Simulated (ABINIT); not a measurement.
Run report: VH$_{2}$, hubbard response calculation (part 1 of 4)

- system: VH$_{2}$ (Fm-3m, 3 atoms in the cell)
- method: Kohn-Sham DFT of a periodic cell, PBEsol, DFT+U, unnamed-code PAW PBE default generated set, frozen core, spin-polarised (ABINIT 10.8.3)

The structure derives from an entry of the Crystallography Open Database.

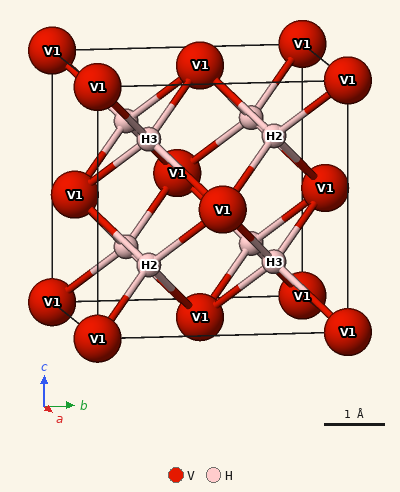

**Figure 1.** The structure (ball-and-stick view of the cell 4 times as large as that of the calculation, set on its symmetry axes, seen slightly off an axis; atoms are numbered from 1 in the order of the input). An atom can appear more than once, as a periodic image.

The input
```
# Datasets
ndtset 3

# Pseudopotentials
pp_dirpath "./"
pseudos "V.GGA_PBE-dft.xml, H.GGA_PBE-dft.xml"

# Structure
acell 5.7070731699 5.7070731699 5.7070731699
rprim
     0.0000000000     0.7071067812     0.7071067812
     0.7071067812     0.0000000000     0.7071067812
     0.7071067812     0.7071067812     0.0000000000
ntypat 2
znucl 23 1
natom 3
typat 1 2 2
xred
            0.0            0.0            0.0
            3/4            3/4            3/4
            1/4            1/4            1/4

# Plane-wave basis
ecut 16.1
pawecutdg 32.2
pawxcdev 0
pawovlp 30

# k points
kptopt 2
ngkpt 6 6 6
nshiftk 1
shiftk 0.0 0.0 0.0

# Exchange and correlation
ixc -116133

# Bands and occupations
nband 12
occopt 3
tsmear 0.00183747

# Spin
nsppol 2
spinat
     0.0000000000     0.0000000000     2.0000000000
     0.0000000000     0.0000000000     0.0000000000
     0.0000000000     0.0000000000     0.0000000000
nsym 1

# DFT+U
usepawu 1
lpawu 2 -1
upawu 0.0 0.0 eV
jpawu 0.0 0.0 eV
dmatpuopt 3

# SCF cycle
nstep 120
tolvrs 1.0e-9

# Output
prteig 0
prtebands 0
prtden 0
prtwf 0

# Linear response
irdwfk 1
macro_uj 1
pawujat 1
pawujv1 -0.1 eV
pawujv2 0.05 eV
pawujv3 0.1 eV
```

File gs.abi
```
# Pseudopotentials
pp_dirpath "./"
pseudos "V.GGA_PBE-dft.xml, H.GGA_PBE-dft.xml"

# Structure
acell 5.7070731699 5.7070731699 5.7070731699
rprim
     0.0000000000     0.7071067812     0.7071067812
     0.7071067812     0.0000000000     0.7071067812
     0.7071067812     0.7071067812     0.0000000000
ntypat 2
znucl 23 1
natom 3
typat 1 2 2
xred
            0.0            0.0            0.0
            3/4            3/4            3/4
            1/4            1/4            1/4

# Plane-wave basis
ecut 16.1
pawecutdg 32.2
pawxcdev 0
pawovlp 30

# k points
kptopt 2
ngkpt 6 6 6
nshiftk 1
shiftk 0.0 0.0 0.0

# Exchange and correlation
ixc -116133

# Bands and occupations
nband 12
occopt 3
tsmear 0.00183747

# Spin
nsppol 2
spinat
     0.0000000000     0.0000000000     2.0000000000
     0.0000000000     0.0000000000     0.0000000000
     0.0000000000     0.0000000000     0.0000000000
nsym 1

# DFT+U
usepawu 1
lpawu 2 -1
upawu 0.0 0.0 eV
jpawu 0.0 0.0 eV
dmatpuopt 3

# SCF cycle
nstep 120
tolvrs 1.0e-9

# Output
prteig 0
prtebands 0
prtden 0
```

Launched with:
```bash
abinit gs.abi > log 2>&1
ln -s gso_WFK runi_DS1_WFK
ln -s gso_WFK runi_DS2_WFK
ln -s gso_WFK runi_DS3_WFK
abinit run.abi > log 2>&1
lruj runo_DS1_LRUJ.nc runo_DS2_LRUJ.nc runo_DS3_LRUJ.nc > lruj.log 2>&1
```

The program's output
```
.Version 10.8.3 of ABINIT
 DATASET    1 : space group P1 (#  1); Bravais aP (primitive triclinic)
================================================================================
 Values of the parameters that define the memory need for DATASET  1.
     intxc =       0    ionmov =       0      iscf =      17    lmnmax =      31
     lnmax =       9     mgfft =      24  mpssoang =       4    mqgrid =    3001
     natom =       3  nloc_mem =       2    nspden =       2   nspinor =       1
    nsppol =       2      nsym =       1    n1xccc =       1    ntypat =       2
    occopt =       3   xclevel =       2
       mpw =         419          nfft =       13824          nkpt =         112
 PAW method is used; the additional fine FFT grid is defined by:
   mgfftf=        30    nfftf =     27000
================================================================================
================================================================================

 DATASET    2 : space group P1 (#  1); Bravais aP (primitive triclinic)
================================================================================
 Values of the parameters that define the memory need for DATASET  2.
     intxc =       0    ionmov =       0      iscf =      17    lmnmax =      31
     lnmax =       9     mgfft =      24  mpssoang =       4    mqgrid =    3001
     natom =       3  nloc_mem =       2    nspden =       2   nspinor =       1
    nsppol =       2      nsym =       1    n1xccc =       1    ntypat =       2
    occopt =       3   xclevel =       2
       mpw =         419          nfft =       13824          nkpt =         112
 PAW method is used; the additional fine FFT grid is defined by:
   mgfftf=        30    nfftf =     27000
================================================================================
================================================================================

 DATASET    3 : space group P1 (#  1); Bravais aP (primitive triclinic)
================================================================================
 Values of the parameters that define the memory need for DATASET  3.
     intxc =       0    ionmov =       0      iscf =      17    lmnmax =      31
     lnmax =       9     mgfft =      24  mpssoang =       4    mqgrid =    3001
     natom =       3  nloc_mem =       2    nspden =       2   nspinor =       1
    nsppol =       2      nsym =       1    n1xccc =       1    ntypat =       2
    occopt =       3   xclevel =       2
       mpw =         419          nfft =       13824          nkpt =         112
 PAW method is used; the additional fine FFT grid is defined by:
   mgfftf=        30    nfftf =     27000
================================================================================
================================================================================

--------------------------------------------------------------------------------
------------- Echo of variables that govern the present computation ------------
--------------------------------------------------------------------------------
 -outvars: echo values of preprocessed input variables --------
            acell      5.7070731699E+00  5.7070731699E+00  5.7070731699E+00 Bohr
              amu      5.09415000E+01  1.00794000E+00
         atvshift1      -0.00367   -0.00367   -0.00367   -0.00367   -0.00367
                        -0.00367   -0.00367   -0.00367   -0.00367   -0.00367
                         0.00000    0.00000    0.00000    0.00000    0.00000
                         0.00000    0.00000    0.00000    0.00000    0.00000
                         0.00000    0.00000    0.00000    0.00000    0.00000
                         0.00000    0.00000    0.00000    0.00000    0.00000
         atvshift2       0.00184    0.00184    0.00184    0.00184    0.00184
                         0.00184    0.00184    0.00184    0.00184    0.00184
                         0.00000    0.00000    0.00000    0.00000    0.00000
                         0.00000    0.00000    0.00000    0.00000    0.00000
                         0.00000    0.00000    0.00000    0.00000    0.00000
                         0.00000    0.00000    0.00000    0.00000    0.00000
         atvshift3       0.00367    0.00367    0.00367    0.00367    0.00367
                         0.00367    0.00367    0.00367    0.00367    0.00367
                         0.00000    0.00000    0.00000    0.00000    0.00000
                         0.00000    0.00000    0.00000    0.00000    0.00000
                         0.00000    0.00000    0.00000    0.00000    0.00000
                         0.00000    0.00000    0.00000    0.00000    0.00000
           diemix      4.50000000E-01
        dmatpuopt           3
             ecut      1.61000000E+01 Hartree
           irdwfk           1
                       outvar_i_n : Printing only first  50 k-points.
              ixc     -116133
           jdtset        1    2    3
                       outvar_i_n : Printing only first  50 k-points.
           kptopt           2
         kptrlatt        6    0    0      0    6    0      0    0    6
          kptrlen      3.42424390E+01
            lpawu           2      -1
         macro_uj        1
            natom           3
            nband          12
        natvshift        5
           ndtset           3
            ngfft          24      24      24
          ngfftdg          30      30      30
             nkpt         112
           nspden           2
           nsppol           2
            nstep         120
             nsym           1
           ntypat           2
                       prtocc : prtvol=0, do not print more k-points.
                       1.000000  1.000000  1.000000  1.000000  1.000000  1.000000
                       1.000000  1.000000  0.000000  0.000000  0.000000  0.000000
                       1.000000  1.000000  1.000000  1.000000  1.000000  1.000000
                       1.000000  1.000000  0.000000  0.000000  0.000000  0.000000
                       1.000000  1.000000  1.000000  1.000000  1.000000  1.000000
                       1.000000  1.000000  0.000000  0.000000  0.000000  0.000000
                       1.000000  1.000000  1.000000  1.000000  1.000000  1.000000
                       1.000000  1.000000  0.000000  0.000000  0.000000  0.000000
                       1.000000  1.000000  1.000000  1.000000  1.000000  1.000000
                       1.000000  1.000000  0.000000  0.000000  0.000000  0.000000
                       1.000000  1.000000  1.000000  1.000000  1.000000  1.000000
                       1.000000  1.000000  0.000000  0.000000  0.000000  0.000000
                       1.000000  1.000000  1.000000  1.000000  1.000000  1.000000
                       1.000000  1.000000  0.000000  0.000000  0.000000  0.000000
                       1.000000  1.000000  1.000000  1.000000  1.000000  1.000000
                       1.000000  1.000000  0.000000  0.000000  0.000000  0.000000
                       1.000000  1.000000  1.000000  1.000000  1.000000  1.000000
                       1.000000  1.000000  0.000000  0.000000  0.000000  0.000000
                       1.000000  1.000000  1.000000  1.000000  1.000000  1.000000
                       1.000000  1.000000  0.000000  0.000000  0.000000  0.000000
                       1.000000  1.000000  1.000000  1.000000  1.000000  1.000000
                       1.000000  1.000000  0.000000  0.000000  0.000000  0.000000
                       1.000000  1.000000  1.000000  1.000000  1.000000  1.000000
                       1.000000  1.000000  0.000000  0.000000  0.000000  0.000000
                       1.000000  1.000000  1.000000  1.000000  1.000000  1.000000
                       1.000000  1.000000  0.000000  0.000000  0.000000  0.000000
                       1.000000  1.000000  1.000000  1.000000  1.000000  1.000000
                       1.000000  1.000000  0.000000  0.000000  0.000000  0.000000
                       1.000000  1.000000  1.000000  1.000000  1.000000  1.000000
                       1.000000  1.000000  0.000000  0.000000  0.000000  0.000000
                       1.000000  1.000000  1.000000  1.000000  1.000000  1.000000
                       1.000000  1.000000  0.000000  0.000000  0.000000  0.000000
                       1.000000  1.000000  1.000000  1.000000  1.000000  1.000000
                       1.000000  1.000000  0.000000  0.000000  0.000000  0.000000
                       1.000000  1.000000  1.000000  1.000000  1.000000  1.000000
                       1.000000  1.000000  0.000000  0.000000  0.000000  0.000000
                       1.000000  1.000000  1.000000  1.000000  1.000000  1.000000
                       1.000000  1.000000  0.000000  0.000000  0.000000  0.000000
                       1.000000  1.000000  1.000000  1.000000  1.000000  1.000000
                       1.000000  1.000000  0.000000  0.000000  0.000000  0.000000
                       1.000000  1.000000  1.000000  1.000000  1.000000  1.000000
                       1.000000  1.000000  0.000000  0.000000  0.000000  0.000000
                       1.000000  1.000000  1.000000  1.000000  1.000000  1.000000
                       1.000000  1.000000  0.000000  0.000000  0.000000  0.000000
                       1.000000  1.000000  1.000000  1.000000  1.000000  1.000000
                       1.000000  1.000000  0.000000  0.000000  0.000000  0.000000
                       1.000000  1.000000  1.000000  1.000000  1.000000  1.000000
                       1.000000  1.000000  0.000000  0.000000  0.000000  0.000000
                       1.000000  1.000000  1.000000  1.000000  1.000000  1.000000
                       1.000000  1.000000  0.000000  0.000000  0.000000  0.000000
                       1.000000  1.000000  1.000000  1.000000  1.000000  1.000000
                       1.000000  1.000000  0.000000  0.000000  0.000000  0.000000
                       1.000000  1.000000  1.000000  1.000000  1.000000  1.000000
                       1.000000  1.000000  0.000000  0.000000  0.000000  0.000000
                       1.000000  1.000000  1.000000  1.000000  1.000000  1.000000
                       1.000000  1.000000  0.000000  0.000000  0.000000  0.000000
                       1.000000  1.000000  1.000000  1.000000  1.000000  1.000000
                       1.000000  1.000000  0.000000  0.000000  0.000000  0.000000
                       1.000000  1.000000  1.000000  1.000000  1.000000  1.000000
                       1.000000  1.000000  0.000000  0.000000  0.000000  0.000000
                       1.000000  1.000000  1.000000  1.000000  1.000000  1.000000
                       1.000000  1.000000  0.000000  0.000000  0.000000  0.000000
                       1.000000  1.000000  1.000000  1.000000  1.000000  1.000000
                       1.000000  1.000000  0.000000  0.000000  0.000000  0.000000
                       1.000000  1.000000  1.000000  1.000000  1.000000  1.000000
                       1.000000  1.000000  0.000000  0.000000  0.000000  0.000000
                       1.000000  1.000000  1.000000  1.000000  1.000000  1.000000
                       1.000000  1.000000  0.000000  0.000000  0.000000  0.000000
                       1.000000  1.000000  1.000000  1.000000  1.000000  1.000000
                       1.000000  1.000000  0.000000  0.000000  0.000000  0.000000
                       1.000000  1.000000  1.000000  1.000000  1.000000  1.000000
                       1.000000  1.000000  0.000000  0.000000  0.000000  0.000000
                       1.000000  1.000000  1.000000  1.000000  1.000000  1.000000
                       1.000000  1.000000  0.000000  0.000000  0.000000  0.000000
                       1.000000  1.000000  1.000000  1.000000  1.000000  1.000000
                       1.000000  1.000000  0.000000  0.000000  0.000000  0.000000
                       1.000000  1.000000  1.000000  1.000000  1.000000  1.000000
                       1.000000  1.000000  0.000000  0.000000  0.000000  0.000000
                       1.000000  1.000000  1.000000  1.000000  1.000000  1.000000
                       1.000000  1.000000  0.000000  0.000000  0.000000  0.000000
                       1.000000  1.000000  1.000000  1.000000  1.000000  1.000000
                       1.000000  1.000000  0.000000  0.000000  0.000000  0.000000
                       1.000000  1.000000  1.000000  1.000000  1.000000  1.000000
                       1.000000  1.000000  0.000000  0.000000  0.000000  0.000000
                       1.000000  1.000000  1.000000  1.000000  1.000000  1.000000
                       1.000000  1.000000  0.000000  0.000000  0.000000  0.000000
                       1.000000  1.000000  1.000000  1.000000  1.000000  1.000000
                       1.000000  1.000000  0.000000  0.000000  0.000000  0.000000
                       1.000000  1.000000  1.000000  1.000000  1.000000  1.000000
                       1.000000  1.000000  0.000000  0.000000  0.000000  0.000000
                       1.000000  1.000000  1.000000  1.000000  1.000000  1.000000
                       1.000000  1.000000  0.000000  0.000000  0.000000  0.000000
                       1.000000  1.000000  1.000000  1.000000  1.000000  1.000000
                       1.000000  1.000000  0.000000  0.000000  0.000000  0.000000
                       1.000000  1.000000  1.000000  1.000000  1.000000  1.000000
                       1.000000  1.000000  0.000000  0.000000  0.000000  0.000000
                       1.000000  1.000000  1.000000  1.000000  1.000000  1.000000
                       1.000000  1.000000  0.000000  0.000000  0.000000  0.000000
                       1.000000  1.000000  1.000000  1.000000  1.000000  1.000000
                       1.000000  1.000000  0.000000  0.000000  0.000000  0.000000
                       prtocc : prtvol=0, do not print more k-points.
           occopt           3
        pawecutdg      3.22000000E+01 Hartree
          pawovlp      3.0000000000E+01
           pawujv1    -3.6749322176E-03 Hartree
           pawujv2     1.8374661088E-03 Hartree
           pawujv3     3.6749322176E-03 Hartree
         pawxcdev           0
           prtden           0
        prtebands           0
           prteig           0
            prtwf           0
            rprim      0.0000000000E+00  7.0710678120E-01  7.0710678120E-01
                       7.0710678120E-01  0.0000000000E+00  7.0710678120E-01
                       7.0710678120E-01  7.0710678120E-01  0.0000000000E+00
          spgroup           1
           spinat      0.0000000000E+00  0.0000000000E+00  2.0000000000E+00
                       0.0000000000E+00  0.0000000000E+00  0.0000000000E+00
                       0.0000000000E+00  0.0000000000E+00  0.0000000000E+00
           tolvrs      1.00000000E-09
           tsmear      1.83747000E-03 Hartree
            typat      1  2  2
          usepawu           1
           useylm           1
                       outvars : Printing only first  50 k-points.
           xangst      0.0000000000E+00  0.0000000000E+00  0.0000000000E+00
                       3.2032499979E+00  3.2032499979E+00  3.2032499979E+00
                       1.0677499993E+00  1.0677499993E+00  1.0677499993E+00
            xcart      0.0000000000E+00  0.0000000000E+00  0.0000000000E+00
                       6.0532652089E+00  6.0532652089E+00  6.0532652089E+00
                       2.0177550696E+00  2.0177550696E+00  2.0177550696E+00
             xred      0.0000000000E+00  0.0000000000E+00  0.0000000000E+00
                       7.5000000000E-01  7.5000000000E-01  7.5000000000E-01
                       2.5000000000E-01  2.5000000000E-01  2.5000000000E-01
            znucl       23.00000    1.00000

================================================================================

 chkinp: Checking input parameters for consistency, jdtset=   1.

 chkinp: Checking input parameters for consistency, jdtset=   2.

 chkinp: Checking input parameters for consistency, jdtset=   3.

================================================================================
== DATASET  1 ==================================================================

--- !DatasetInfo
iteration_state: {dtset: 1, }
dimensions: {natom: 3, nkpt: 112, mband: 12, nsppol: 2, nspinor: 1, nspden: 2, mpw: 419, }
cutoff_energies: {ecut:  16.1, pawecutdg:  32.2, }
electrons: {nelect:   1.50000000E+01, charge:   0.00000000E+00, occopt:   3.00000000E+00, tsmear:   1.83747000E-03, }
meta: {optdriver: 0, ionmov: 0, optcell: 0, iscf: 17, paral_kgb: 0, }
...

 Real(R)+Recip(G) space primitive vectors, cartesian coordinates (Bohr,Bohr^-1):
 R(1)=  0.0000000  4.0355101  4.0355101  G(1)= -0.1239001  0.1239001  0.1239001
 R(2)=  4.0355101  0.0000000  4.0355101  G(2)=  0.1239001 -0.1239001  0.1239001
 R(3)=  4.0355101  4.0355101  0.0000000  G(3)=  0.1239001  0.1239001 -0.1239001
 Unit cell volume ucvol=  1.3143933E+02 bohr^3
 Angles (23,13,12)=  6.00000000E+01  6.00000000E+01  6.00000000E+01 degrees
```

The ABINIT run behind this (3 atoms in its input) took 6.9 min of wall time on one thread of Arm Neoverse V1. The host was shared with other jobs, which can slow a run.
